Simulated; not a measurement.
## Collinear magnetic orders of LiMnO2

A self-consistent run ends on one state, which hangs on the start. Several orders of LiMnO2 are therefore started and their energies compared.

Program: an electronic-structure code. Level of theory: PBEsol with U = 4 eV on Mn d; plane-wave spin-polarised DFT, collinear, PAW, self-consistent single point; PAW set soft_1. Results are calculated unless marked as measured.

## (1) The starting structure

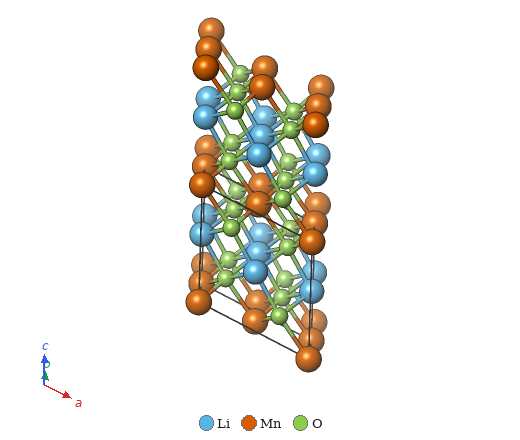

The starting structure, seen slightly off an axis (lithium blue, manganese orange, oxygen green). 1×2×2 cells are drawn. This picture shows the conventional cell, with its axes. Some periodic images of atoms are drawn too.

Structure file:

```cif
data_structure
_symmetry_space_group_name_H-M 'C2/m'
_symmetry_Int_Tables_number 12
_cell_length_a 5.4407
_cell_length_b 2.8099
_cell_length_c 5.3578
_cell_angle_alpha 90.000
_cell_angle_beta 116.226
_cell_angle_gamma 90.000
_cell_volume 73.48
loop_
_atom_site_label
_atom_site_type_symbol
_atom_site_symmetry_multiplicity
_atom_site_Wyckoff_symbol
_atom_site_fract_x
_atom_site_fract_y
_atom_site_fract_z
_atom_site_occupancy
Li1 Li 2 d 0.00000 0.50000 0.50000 1
Mn1 Mn 2 a 0.00000 0.00000 0.00000 1
O1 O 4 i 0.72637 0.00000 0.23377 1
```

## (2) Order 1, typed as ferro +

A self-consistent run from these starting moments shows which magnetic state they lead to.

All moments start parallel, the simplest order.

Contents of input.yaml:

```yaml
crystal:
  lattice:
    - [2.7203706519, -1.404937245, 0.0]
    - [2.7203706519, 1.404937245, 0.0]
    - [-2.3676886048, 0.0, 4.8062556516]
  atoms:
    - { symbol: Li, position: [0.5, 0.5, 0.5] }
    - { symbol: Mn, position: [0.0, 0.0, 0.0], spin: 4.5 }
    - { symbol: O, position: [0.72637246, 0.72637246, 0.23376538] }
    - { symbol: O, position: [0.27362754, 0.27362754, 0.76623462] }
magnetization:
  spin_polarized: true
kpoints:
  mp_grid: { grid: [12, 12, 6] }
hamiltonian:
  xc: pbesol
  hubbard: { sites: [{ species: Mn, l: d, u_eff: 4.0 }] }
  pseudopotentials: { kind: paw, paw: { folder: soft_1 }, xc_functional: pbe }
scf:
  occupations: { method: fermi_dirac, width: 0.05 }
checkpoint:
  write: ground.run
  compress: false
  write_wavefunctions: false
  write_every: 100000
output:
  write_density: true
  write_potential: true
  elf: true
  volumetric_format: npy
```

The run is started by

```console
$ dft run input.yaml --threads 4 --pin off --max-ram 8192MiB --backend cpu --events-out ev --progress --plain --runs-dir out
```

Numbers of over 12 decimals in the logs are rounded to 6 here.

Output:

```text
Li: projections on atomic orbitals take those of the free atom 1s2 2s1, of charge +0.00 (hamiltonian.pseudopotentials.projection_atoms); the dataset's partial waves leave at most 9.1e-11 of an orbital's norm unspanned inside its sphere
Mn: projections on atomic orbitals take those of the free atom [Ne] 3s2 3p6 3d5 4s2, of charge +0.00 (hamiltonian.pseudopotentials.projection_atoms); the dataset's partial waves leave at most 9.1e-7 of an orbital's norm unspanned inside its sphere
O: projections on atomic orbitals take those of the free atom [He] 2s2 2p4, of charge +0.00 (hamiltonian.pseudopotentials.projection_atoms); the dataset's partial waves leave at most 1.9e-8 of an orbital's norm unspanned inside its sphere
Engine: dft, aarch64-unknown-linux-gnu
Pseudopotentials: kind: paw
Pseudopotential: Li, paw, valence charge 3, recommended cutoff 420 eV (normal), soft_1/Li.paw
Pseudopotential: Mn, paw, valence charge 15, recommended cutoff 420 eV (normal), soft_1/Mn.paw
Pseudopotential: O, paw, valence charge 6, recommended cutoff 420 eV (normal), soft_1/O.paw
Functional definition: PBEsol
  exchange = pbesol_x
  correlation = pbesol_c
Crystal: 4 atoms, lattice volume = 36.739 Å³
Basis set: ecut = 420 eV, 715 PW (Γ)
Bands: 22, of which v1, the nominal top of the filled ones, is band 15 counted from 1 (14 counted from 0)
Symmetry: 4 space group operations
Space group: C2/m (ITA 12), of the structure as read, at distance tolerance 3.3e-5 Å
Magnetic group: BNS 12.58 (UNI 65), of the structure as read, at distance tolerance 3.3e-5 Å
k-points: 242 of 864
Non-local potential: Li, projectors of the file, l = 0: 3, l = 1: 2, l = 2: 1
Non-local potential: Mn, projectors of the file, l = 0: 3, l = 1: 2, l = 2: 3, l = 3: 1
Non-local potential: O, projectors of the file, l = 0: 2, l = 1: 2, l = 2: 1
PAW form: soft (Blöchl's): semilocal exchange-correlation on the pseudo side does not see the compensation charge
PAW frozen core: Mn, regenerated for the run's functional, and the local potential with it (the file was generated under x = pbe(κ = 0.804, μ = 0.219515), c = pbe(β = 0.066725))
PAW frozen core: O, regenerated for the run's functional, and the local potential with it (the file was generated under x = pbe(κ = 0.804, μ = 0.219515), c = pbe(β = 0.066725))
PAW one-centre angular grid: Li, 110 points (default); XC on 64 Gauss nodes
PAW one-centre angular grid: Mn, 590 points (default); XC on 64 Gauss nodes
PAW one-centre angular grid: O, 110 points (default); XC on 64 Gauss nodes
Initial density: superposition of atomic densities (chi_scale 0.1, normalization cell, long waves kept (reshape's long-wave potential 0.13 eV rms))
Starting moments: Σ|m| = 4.5 μB on 1 of 4 sites
Initial wavefunctions: pseudopotential atomic-orbital guess
Functional: x = pbesol(κ = 0.804, μ = 0.123457), c = pbesol(β = 0.046)
SCF iter   1: F=—  HF=-5195.387619 eV  |F-HF|=—  |Δ(HF+E_count)|=         —  Δρ=1.21e-1 (↑9.39e-2 ↓1.21e-1)  dr2=1.53e1  dr2_m=1.90e-1  M=4.000 μB ∫|m|=4.177 μB  β_m=0.30  ethr=3.10e-3  ⟨swp⟩=5.6  Hψ=41896  notcnv=0
preconditioner: auto → Kerker (q_TF=auto, 2.638 Å⁻¹)  [metal: Δε(μ)=0.012 eV  Ē_g=13.668 eV  σ=0.050 eV  W_gap=0.06  n_scr=16 (ndim 8)  ℏωp=27.4 eV  f_vac=0.000  D(μ)=0.98/eV (n_scr^D=2)]
spin=Collinear: Kerker preconditioning applied to the charge; magnetization (m = ρ↑ − ρ↓) channel mixes plain (no charge-response kernel on spin).
SCF iter   2: F=—  HF=-5193.474316 eV  |F-HF|=—  |Δ(HF+E_count)|=    1.91e0  Δρ=3.29e-2 (↑3.15e-2 ↓3.29e-2)  dr2=9.08e-1  dr2_m=1.49e-1  M=4.000 μB ∫|m|=4.328 μB  β_m=1.00  ethr=3.10e-3  ⟨swp⟩=2.9  Hψ=25641  notcnv=0  defer=645
preconditioner: auto → none  [insulator: Δε(μ)=0.138 eV  Ē_g=14.075 eV  σ=0.050 eV  W_gap=0.58  n_scr=16 (ndim 8)  ℏωp=27.4 eV  f_vac=0.000  D(μ)=0.05/eV (n_scr^D=0)  ε∞_Penn≈4.8]
SCF iter   3: F=—  HF=-5193.670693 eV  |F-HF|=—  |Δ(HF+E_count)|=   1.96e-1  Δρ=1.59e-2 (↑1.59e-2 ↓1.02e-2)  dr2=1.32e-1  dr2_m=8.18e-3  M=4.000 μB ∫|m|=4.316 μB  β_m=1.00  ethr=3.03e-3  ⟨swp⟩=2.3  Hψ=15679  notcnv=0  defer=645
SCF iter   4: F=—  HF=-5193.786514 eV  |F-HF|=—  |Δ(HF+E_count)|=   1.16e-1  Δρ=8.44e-3 (↑8.44e-3 ↓4.88e-3)  dr2=1.85e-2  dr2_m=2.79e-3  M=4.000 μB ∫|m|=4.287 μB  β_m=0.30  ethr=4.41e-4  ⟨swp⟩=2.2  Hψ=16871  notcnv=0  defer=647
SCF iter   5: F=—  HF=-5193.883175 eV  |F-HF|=—  |Δ(HF+E_count)|=   9.67e-2  Δρ=3.62e-3 (↑3.62e-3 ↓2.12e-3)  dr2=2.24e-3  dr2_m=2.44e-3  M=4.000 μB ∫|m|=4.264 μB  β_m=0.30  ethr=6.18e-5  ⟨swp⟩=2.3  Hψ=20519  notcnv=0  defer=660
SCF iter   6: F=—  HF=-5193.919440 eV  |F-HF|=—  |Δ(HF+E_count)|=   3.63e-2  Δρ=5.58e-3 (↑5.58e-3 ↓1.84e-3)  dr2=6.80e-3  dr2_m=4.32e-3  M=4.000 μB ∫|m|=4.238 μB  β_m=0.30  ethr=7.48e-6  ⟨swp⟩=2.0  Hψ=15092  notcnv=0  defer=660
SCF iter   7: F=—  HF=-5193.940292 eV  |F-HF|=—  |Δ(HF+E_count)|=   2.09e-2  Δρ=5.63e-3 (↑1.07e-3 ↓5.63e-3)  dr2=1.12e-2  dr2_m=2.64e-3  M=4.000 μB ∫|m|=4.222 μB  β_m=0.30  ethr=7.48e-6  ⟨swp⟩=2.1  Hψ=19357  notcnv=0  defer=667
SCF iter   8: F=—  HF=-5193.953377 eV  |F-HF|=—  |Δ(HF+E_count)|=   1.31e-2  Δρ=3.93e-3 (↑3.93e-3 ↓2.95e-3)  dr2=3.42e-4  dr2_m=3.96e-3  M=4.000 μB ∫|m|=4.203 μB  β_m=0.30  ethr=7.48e-6  ⟨swp⟩=2.2  Hψ=18735  notcnv=0  defer=679
SCF iter   9: F=—  HF=-5193.962419 eV  |F-HF|=—  |Δ(HF+E_count)|=   9.04e-3  Δρ=3.73e-3 (↑3.73e-3 ↓2.78e-3)  dr2=3.11e-4  dr2_m=3.56e-3  M=4.000 μB ∫|m|=4.189 μB  β_m=0.30  ethr=1.14e-6  ⟨swp⟩=2.1  Hψ=16755  notcnv=0  defer=680
SCF iter  10: F=—  HF=-5193.968141 eV  |F-HF|=—  |Δ(HF+E_count)|=   5.72e-3  Δρ=3.30e-3 (↑3.30e-3 ↓2.67e-3)  dr2=1.30e-4  dr2_m=2.99e-3  M=4.000 μB ∫|m|=4.178 μB  β_m=0.30  ethr=1.04e-6  ⟨swp⟩=2.2  Hψ=16720  notcnv=0  defer=680
[...]
spin-set hold released at iteration 15 (site moments' squared step at or under half its running peak, from the soft ceiling on): the magnetisation degrees of freedom join the quasi-Newton model from the next iteration; the mixer history was flushed
[...]
SCF iter  17: F=—  HF=-5193.979877 eV  |F-HF|=—  |Δ(HF+E_count)|=   1.71e-3  Δρ=2.41e-3 (↑2.41e-3 ↓9.70e-4)  dr2=3.97e-3  dr2_m=2.05e-4  M=4.000 μB ∫|m|=4.128 μB  β_m=0.19  ethr=2.66e-8  ⟨swp⟩=3.1  Hψ=22592  notcnv=0  defer=678  recentre
SCF iter  18: F=—  HF=-5193.978892 eV  |F-HF|=—  |Δ(HF+E_count)|=   9.85e-4  Δρ=8.91e-4 (↑7.90e-4 ↓8.91e-4)  dr2=9.99e-6  dr2_m=2.36e-4  M=4.000 μB ∫|m|=4.133 μB  β_m=0.49  ethr=2.66e-8  ⟨swp⟩=3.0  Hψ=22744  notcnv=0  defer=677
SCF iter  19: F=—  HF=-5193.979243 eV  |F-HF|=—  |Δ(HF+E_count)|=   3.51e-4  Δρ=5.12e-5 (↑4.39e-5 ↓5.12e-5)  dr2=7.95e-7  dr2_m=6.05e-7  M=4.000 μB ∫|m|=4.123 μB  β_m=0.68  ethr=2.66e-8  ⟨swp⟩=2.4  Hψ=18153  notcnv=0  defer=678
iter 20 met the thresholds in force, and the SCF goes on: an eigenvalue changes by 0.64 meV, over its tolerance of 0.50 meV (output.eigenvalues, Limitations)
SCF iter  20: F=-5193.979244 eV  HF=-5193.979244 eV  |F-HF|=3.35e-8  |Δ(HF+E_count)|=   1.04e-6  Δρ=1.83e-5 (↑8.61e-6 ↓1.83e-5)  dr2=6.50e-8  dr2_m=4.81e-8  M=4.000 μB ∫|m|=4.123 μB  β_m=0.76  ethr=3.33e-10  ⟨swp⟩=4.6  Hψ=38951  notcnv=0
iter 21 met the thresholds in force, and the SCF goes on: an eigenvalue changes by 0.82 meV, over its tolerance of 0.50 meV (output.eigenvalues, Limitations)
SCF iter  21: F=-5193.979244 eV  HF=-5193.979244 eV  |F-HF|=3.19e-8  |Δ(HF+E_count)|=   2.06e-8  Δρ=1.02e-5 (↑1.02e-5 ↓1.65e-6)  dr2=3.76e-8  dr2_m=6.84e-9  M=4.000 μB ∫|m|=4.123 μB  β_m=1.00  ethr=2.17e-10  ⟨swp⟩=1.0  Hψ=27568  notcnv=0
Mixer restart at iter 21: flushing history
SCF iter  22: F=-5193.979244 eV  HF=-5193.979244 eV  |F-HF|=1.02e-7  |Δ(HF+E_count)|=   2.41e-8  Δρ=1.06e-5 (↑1.06e-5 ↓7.63e-6)  dr2=1.05e-7  dr2_m=2.29e-9  M=4.000 μB ∫|m|=4.123 μB  β_m=1.00  ethr=1.25e-10  ⟨swp⟩=2.0  Hψ=17099  notcnv=0  κ⁻¹=1.0e0(r=1)
SCF iter  23: F=-5193.979244 eV  HF=-5193.979244 eV  |F-HF|=2.72e-8  |Δ(HF+E_count)|=   2.90e-8  Δρ=4.86e-6 (↑4.56e-6 ↓4.86e-6)  dr2=2.91e-8  dr2_m=4.46e-10  M=4.000 μB ∫|m|=4.123 μB  ethr=1.25e-10  ⟨swp⟩=1.0  Hψ=29683  notcnv=0
SCF 1 converged in 23 iterations: F = -5193.979244 eV  dr2 = 2.91e-8
  greatest PAW one-centre occupation: 1.001 electrons in one spin orbital (limit 2), on the Mn atom at site 1 (counted from 0), in its partial waves of l = 1
SCF converged after 23 iterations
an eigenvalue changed by more than its tolerance at an iteration that met the thresholds in force, so the SCF went on 2 times, its first undamped step at iteration 21: the last check found none over its tolerance
Magnetization: 4.0000 μB (17.0000 up, 13.0000 down)
Absolute magnetization: 4.1341 μB (∫|ρ↑−ρ↓|, with the PAW one-centre terms)
Spin contamination: 0.0561 ħ² per cell (⟨S²⟩ above its minimum at these occupations)
Per-site moments (μB) at R_I (Å): [(-0.000211906, 0.860140), (3.309473, 0.793038), (0.035526, 0.793038), (0.035526, 0.793038)]
Free energy (F): -5193.979244 eV
Harris-Foulkes:  -5193.979244 eV  (|F-HF|=2.72e-8)
Internal energy: -5193.979244 eV  (E = F + TS)
E sigma→0 (E₀):  -5193.979244 eV
Entropy (-TS):   -0.000000 eV (-0.000 meV/atom)
Fermi energy:    9.786636 eV
--- Per-component energies (eV) ---
  E_band       = -391.912908
  E_kinetic    = 667.890560
  E_local      = -3430.552699  (includes V_loc(G=0)·N_el)
  E_nonlocal   = 543.507638
  E_hartree    = 1306.041877
  E_xc         = -258.697503
  E_vxc        = -332.180864  (∫ρ·V_xc dr)
  E_hubbard    = 1.601007  (on-site DFT+U / exact-exchange correction)
  E_vhub       = -7.010891  (the Hubbard potential's part of the band-sum identity)
  E_paw        = -1631.556859  (= ΣΔE_a)
  E_vpaw       = -445.646800  (= ΣTr[D̂ρ^β])
  E_aug_tail   = 0.001898  (compensation charges beyond the density's cutoff)
  E_ewald      = -2392.455389
  E_core_change = 0.240226  (= ΣΔE_core)
  E_smearing   = -0.000000  (= −TS)
  E_closure    = 0.000000  (closes the sum)
  Σ components = -5193.979244   (vs F -5193.979244, Δ=0.00e0)
--- Band table (eV; the first three rows and the last of 484) ---
  k-point 0 ↑: bands = [... 11 lower, 4.8671, 6.6463, 7.4202, 7.4589, 7.5347, 8.9998, 11.4052, 13.8275, ... 3 higher]
  k-point 1 ↑: bands = [... 11 lower, 4.8707, 6.5080, 7.3474, 7.4057, 7.4680, 9.0401, 11.4065, 14.0926, ... 3 higher]
  k-point 2 ↑: bands = [... 11 lower, 4.8784, 6.1285, 7.1553, 7.3761, 7.4018, 9.1070, 11.4095, 14.6527, ... 3 higher]
  k-point 241 ↓: bands = [... 11 lower, 6.5705, 6.9362, 11.8435, 13.0300, 13.3428, 13.6904, 13.7503, 18.2240, ... 3 higher]
Occupation matrices written to <dir>
```

Run time: 17 s. Hardware: 4 threads of Arm Neoverse V1, shared host; peak memory 0.62 GiB.

The column dr2 measures how far the density is from self-consistency, as an energy; F and HF (Harris–Foulkes) agree once it is small.

Site moment by atom:

| atom | site moment (μB) |
| --- | --- |
| Li1 | 0.00 |
| Mn2 | 3.31 |
| O3 | 0.04 |
| O4 | 0.04 |

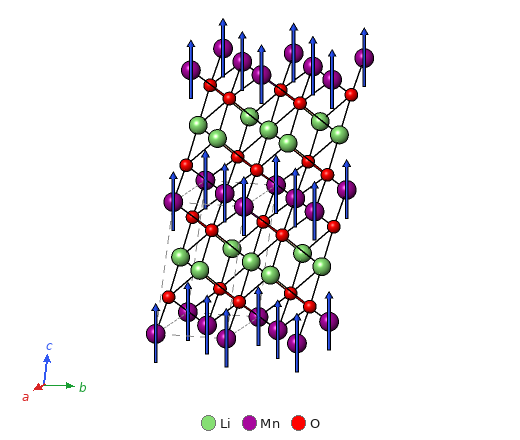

Site moment as arrows, the longest 3.31 μB. Up and down stand for the sign. Arrows give size and sign along the axis of quantisation, drawn up and down the page. 1×2×2 conventional cells are drawn. Some periodic images of atoms are drawn too.

The run ends ferromagnetic, with moments up to 3.31 μB.

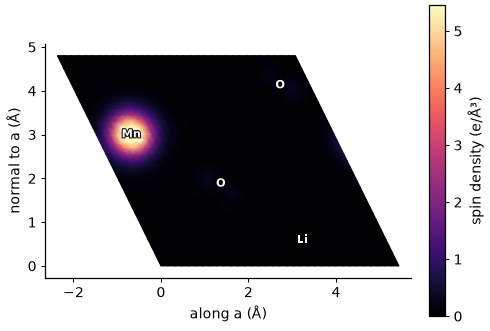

Spin density in the ac plane of the conventional cell at fractional y = 0.500, with atoms of Li and Mn and O within 0.2 Å of it. The map starts off the cell's origin, so that atoms lie inside it.

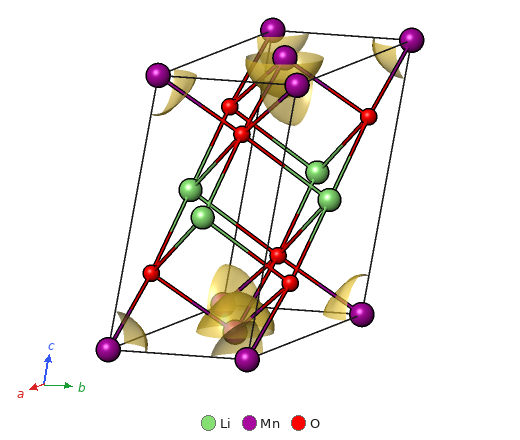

Surface of spin density = 0.57 e/Å³, which holds about 70 % of the integral of its size.

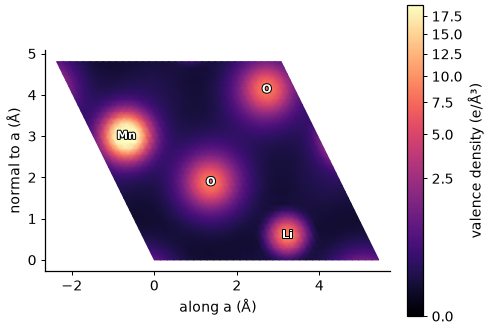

Valence density in the ac plane of the conventional cell at fractional y = 0.500, with atoms of Li and Mn and O within 0.2 Å of it. It is the smooth field of the valence electrons, not physical close to the nuclei. The map starts off the cell's origin, so that atoms lie inside it. The colour scale is stretched toward low values.

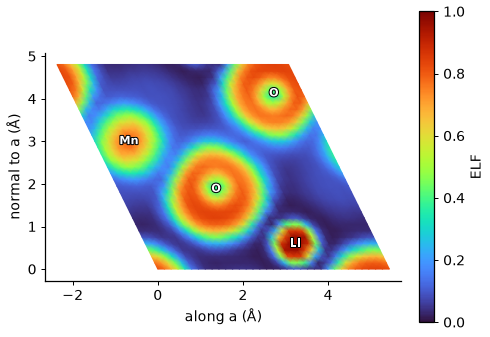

ELF in the ac plane of the conventional cell at fractional y = 0.500, with atoms of Li and Mn and O within 0.2 Å of it. It is the smooth field of the valence electrons, not physical close to the nuclei. The map starts off the cell's origin, so that atoms lie inside it.

(Part 1 of 2 ends here.)

[Logs and program files are shortened in this print: banners, set-up blocks, solver, clock and traceback lines can be left out without a mark of their own.]

[Logs are printed without paths, hosts, clocks, repeated set-up lines and the standing remarks that a program may print on its own settings, such as how far it seeks lower states.]

[Hosts, paths, dates, database ids (printed as entryN), source tags and the programs' standing remarks are cut or masked in the printed files.]

[Where a cell is said to come from a database of computed structures, the database is the Materials Project.]
